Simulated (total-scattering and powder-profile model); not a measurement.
# What X-rays and neutrons weigh differently in EuZnGe

EuZnGe in the hexagonal space group P6₃/mmc, a = 4.280 Å and c = 8.662 Å (computed by DFT). Both functions were computed from this structure, cut at Q = 30 Å⁻¹.

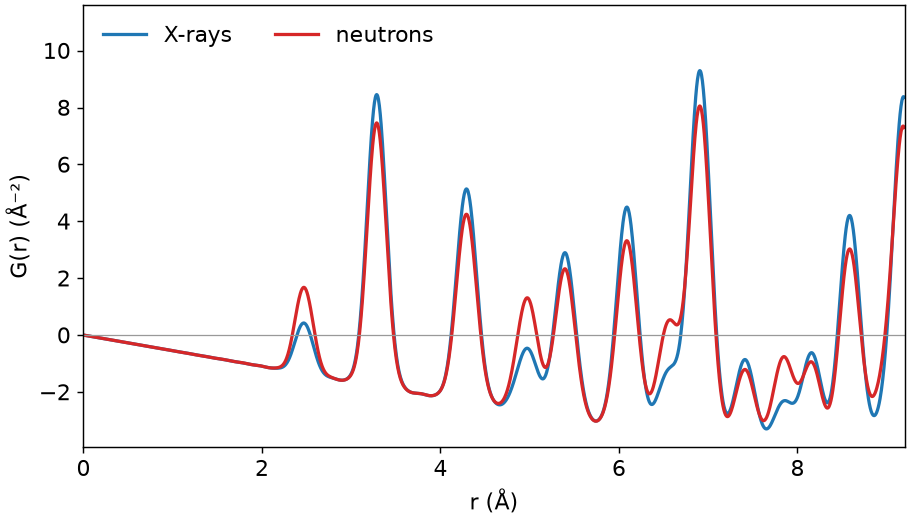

Every pair of atoms contributes at the same distance to both curves, but not with the same weight, since it counts by the product of what both atoms scatter. Eu–Eu pairs, nearest at 4.28 Å, have a weight of 2.29 with X-rays and 1.06 with neutrons (1 would be a pair of average scatterers). X-rays weigh atoms by their electrons (Eu 63, Ge 32 and Zn 30), neutrons by nuclear scattering lengths (Eu 7.2 fm, Ge 8.2 fm and Zn 5.7 fm).
